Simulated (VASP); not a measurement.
# AgBr (Bromargyrite): the relaxed cell at several levels, part 2 of 2

How close do the usual functionals, with and without dispersion, come to the cell of AgBr (Bromargyrite)? The start is a cell from a database of measured crystal structures.

VASP 6.6.1, plane waves and PAW; the level of theory is named at each step.

So far. Step 2 (Relaxation with PBE): It ends with forces that vanish by symmetry and a pressure of -0.03 GPa. The volume lies +3.6 % from that of the database's start. The conventional cell has a = 5.841 Å.

## 3. Relaxation with LDA (continued)

Level of this step: LDA; plane waves and PAW (Ag, Br) (VASP).

The steps of the relaxation:

```tsv
step	energy less that of the first step (eV)	largest force (eV/Å)	pressure (GPa)	volume (Å³)
1	0.0000	0.0000	-4.72	48.08
2	-0.0718	0.0000	0.50	43.32
3	-0.0723	0.0000	0.01	43.65
```

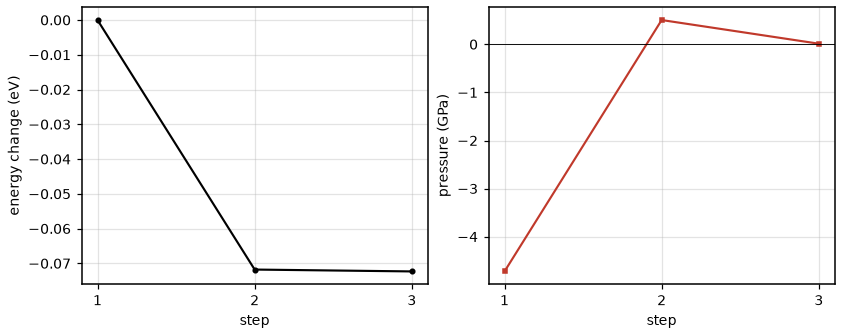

Energy and pressure along the relaxation.

```tsv
conventional cell, symmetrised	before	after	change
a (Å)	5.772	5.589	-3.2 %
b (Å)	5.772	5.589	-3.2 %
c (Å)	5.772	5.589	-3.2 %
volume (Å³/atom)	24.04	21.82	-9.2 %
```

Final coordinates:

```
Ag Br
1.0
     0.00000    2.79456    2.79456
     2.79456    0.00000    2.79456
     2.79456    2.79456    0.00000
Ag Br
1 1
Direct
  0.50000 0.50000 0.50000
  0.00000 0.00000 0.00000
```

This step gave:

| Quantity | Value |
| --- | --- |
| free energy (TOTEN) | -6.463 eV |
| energy at zero smearing | -6.463 eV |
| Fermi energy | 4.628 eV |
| pressure | 0.01324 GPa |
| SCF cycles over all ionic steps | 27 |
| gap on the k-mesh | 0.4036 eV |
| least direct gap on the k-mesh | 2.641 eV |

It ends at 21.82 Å³/atom, -9.2 % from the start, with 0.01 GPa left. The conventional cell has a = 5.589 Å.

## 4. Relaxation with PBE + D3(BJ)

This step: PBE with D3(BJ); plane waves and PAW (Ag, Br) (VASP 6.6.1).

A dispersion term adds the long-range attraction that semilocal functionals lack. D3 with Becke-Johnson damping keeps a finite attraction at short range.

INCAR reads:

```
SYSTEM = AgBr
PREC = Accurate
ENCUT = 520
EDIFF = 1E-06
NELM = 100
ISMEAR = -1
SIGMA = 0.05
LREAL = .FALSE.
ALGO = Normal
GGA = PE
IVDW = 12
NBANDS = 15
LORBIT = 11
LWAVE = .FALSE.
LCHARG = .FALSE.
KPAR = 2
IBRION = 2
NSW = 60
ISIF = 3
EDIFFG = -0.01
```

POSCAR reads:

```
AgBr
1.0
    0.0000000000      2.8860500000      2.8860500000
    2.8860500000      0.0000000000      2.8860500000
    2.8860500000      2.8860500000      0.0000000000
Ag Br
1 1
Direct
    0.5000000000      0.5000000000      0.5000000000
    0.0000000000      0.0000000000      0.0000000000
```

KPOINTS reads:

```
Automatic mesh
0
Gamma
6 6 6
0 0 0
```

Potentials, in the order of the species: Ag and Br (PBE family, release 64).

On the command line:

```bash
mpirun -np 2 vasp_std
```

What it wrote:

```text
[... set-up lines as in an earlier step ...]
 entering main loop
       N       E                     dE             d eps       ncg     rms          rms(c)
[... 12 cycles as in an earlier step ...]
   1 F= -.57099426E+01 E0= -.57099264E+01  d E =-.570994E+01
[...]
N       E                     dE             d eps       ncg     rms          rms(c)
DAV:   1    -0.506221798116E+01   -0.70929E-01   -0.14065E+00   480   0.122E+01    0.191E+00
DAV:   2    -0.498421563931E+01    0.78002E-01   -0.20575E-01   480   0.544E+00    0.594E-01
DAV:   3    -0.497890708053E+01    0.53086E-02   -0.12019E-02   522   0.774E-01    0.392E-01
DAV:   4    -0.497840084736E+01    0.50623E-03   -0.10719E-03   550   0.242E-01    0.131E-01
DAV:   5    -0.497839660599E+01    0.42414E-05   -0.13038E-04   536   0.183E-01    0.341E-02
DAV:   6    -0.497839558089E+01    0.10251E-05   -0.50289E-05   564   0.917E-02    0.103E-02
DAV:   7    -0.497839448532E+01    0.10956E-05   -0.22272E-06   455   0.126E-02    0.488E-03
DAV:   8    -0.497839454690E+01   -0.61579E-07   -0.18188E-07   303   0.387E-03
   2 F= -.57133658E+01 E0= -.57133492E+01  d E =-.342323E-02
 trial-energy change:   -0.003423  1 .order   -0.003356   -0.006469   -0.000242
 step:   1.0365(harm=  1.0389)  dis= 0.00000  next Energy=    -5.713370 (dE=-0.343E-02)
 reached required accuracy - stopping structural energy minimisation
```

It took 6.2 s on 2 MPI ranks of Intel Xeon 6975P-C (Granite Rapids), shared host; peak memory 0.34 GiB; 11 s of CPU time.

OUTCAR, selected parts (step 4):

```text
 Edisp (eV)   -0.71865

 Edisp (eV)   -0.73497

  Total      -0.01121    -0.01121    -0.01121     0.00000    -0.00000    -0.00000
  in kB      -0.38167    -0.38167    -0.38167     0.00000    -0.00000    -0.00000
  external pressure =       -0.38 kB  Pullay stress =        0.00 kB

 POSITION                                       TOTAL-FORCE (eV/Angst)
 -----------------------------------------------------------------------------------
      2.86524      2.86524      2.86524        -0.000000     -0.000000      0.000000
      2.86524      2.86524      5.73047         0.000000      0.000000     -0.000000
 -----------------------------------------------------------------------------------
    total drift:                                0.000000      0.000000      0.000000

  FREE ENERGIE OF THE ION-ELECTRON SYSTEM (eV)
  ---------------------------------------------------
  free  energy   TOTEN  =        -5.7133657953 eV

  energy  without entropy=       -5.7133326216  energy(sigma->0) =       -5.71334921

[... 2 parts as in an earlier step ...]

[... 2 further parts left out ...]
[key lines of the parts left out:]
E-fermi :   4.0860
```

The steps of the relaxation:

```tsv
step	energy less that of the first step (eV)	largest force (eV/Å)	pressure (GPa)	volume (Å³)
1	0.0000	0.0000	-1.00	48.08
2	-0.0034	0.0000	-0.04	47.04
```

```tsv
conventional cell, symmetrised	before	after	change
a (Å)	5.772	5.730	-0.7 %
b (Å)	5.772	5.730	-0.7 %
c (Å)	5.772	5.730	-0.7 %
volume (Å³/atom)	24.04	23.52	-2.1 %
```

Final coordinates:

```
Ag Br
1.0
     0.00000    2.86524    2.86524
     2.86524    0.00000    2.86524
     2.86524    2.86524    0.00000
Ag Br
1 1
Cartesian
  2.8652 2.8652 2.8652
  0.0000 0.0000 0.0000
```

It ends at 23.52 Å³/atom, -2.1 % from the start, with -0.04 GPa left. The conventional cell has a = 5.730 Å. Against plain PBE, the dispersion term moves a by -1.9 %.

## 5. The cells as a table

This step: relaxed cells at several levels; plane waves and PAW (VASP 6.6.1).

This step runs nothing: it gathers the runs above.

Lengths are those of the conventional cell; cost is the wall time of each run, as given at its step, times its ranks, without the set-up around it. Results by level, by row:

```tsv
level	volume (Å³/atom)	change from the start (%)	a (Å)	cost (core minutes)
PBE	24.91	3.6	5.841	0.313
LDA	21.82	-9.2	5.589	0.267
PBE + D3(BJ)	23.52	-2.1	5.73	0.207
```

## 6. Outcome

```yaml
volume_pbe: 24.91 Å³/atom
volume_lda: 21.82 Å³/atom
volume_pbe_d3_bj: 23.52 Å³/atom
```

In words: For AgBr (Bromargyrite) the levels give volumes between 21.82 Å³/atom (LDA) and 24.91 Å³/atom (PBE), a spread of 14.1 %, while the cost of the finished runs spans a factor of 1.5. Against the volume of the start, a cell from experiment, PBE + D3(BJ) comes nearest (-2.1 %) and LDA lies farthest (-9.2 %); thermal expansion is in that cell alone. The costs hold the number of ionic steps as well as the price of the functional. Adding D3(BJ) to PBE changes the volume by -5.6 % (a by -1.9 %). Within 0.02 Å all end in space group Fm-3m; the runs can't lower the symmetry of the start. Each is a single relaxation on the plane waves of the start cell, so larger changes of volume carry a basis-set error that was not tested here. Zero-point and thermal expansion are not included.

[Lines on the potential files, build, host, timing and source positions are cut from VASP's logs without a mark.]

[Logs are printed without paths, hosts, clocks, repeated set-up lines and the standing remarks that a program may print on its own settings, such as how far it seeks lower states.]

[Hosts, paths, dates, database ids (printed as entryN), source tags and the programs' standing remarks are cut or masked in the printed files.]

[A measured line is paired with the nearest computed mode of its activity, which favours agreement.]

[In band tables of VASP the shares of atoms and orbitals are scaled to a sum of 1 inside the atoms' spheres.]
